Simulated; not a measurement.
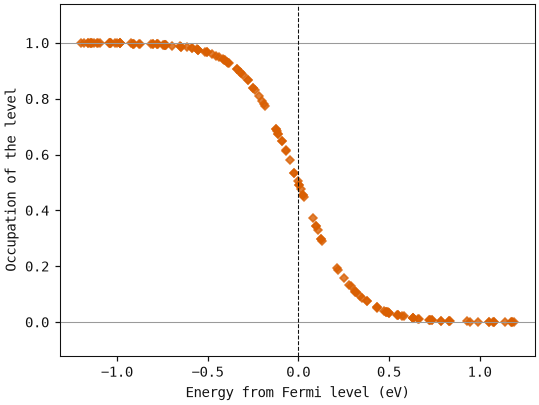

Occupations of the one-electron levels of the k mesh against their energy, from a run on Cu, space group Cmcm (No. 63), 2 atoms in the cell, with the program.

Question: Name the smearing function and its width.

Answer: Fermi-Dirac smearing with a width of 0.15 eV. The occupations stay between 0 and 1 and have long exponential tails; the slope at the Fermi level is 1/(4 × width).

The run behind this (2 atoms in its input) needed 2.8 s of wall time on one thread of AMD EPYC 9R45 (Zen 5). The host was shared, and the program was a development build.
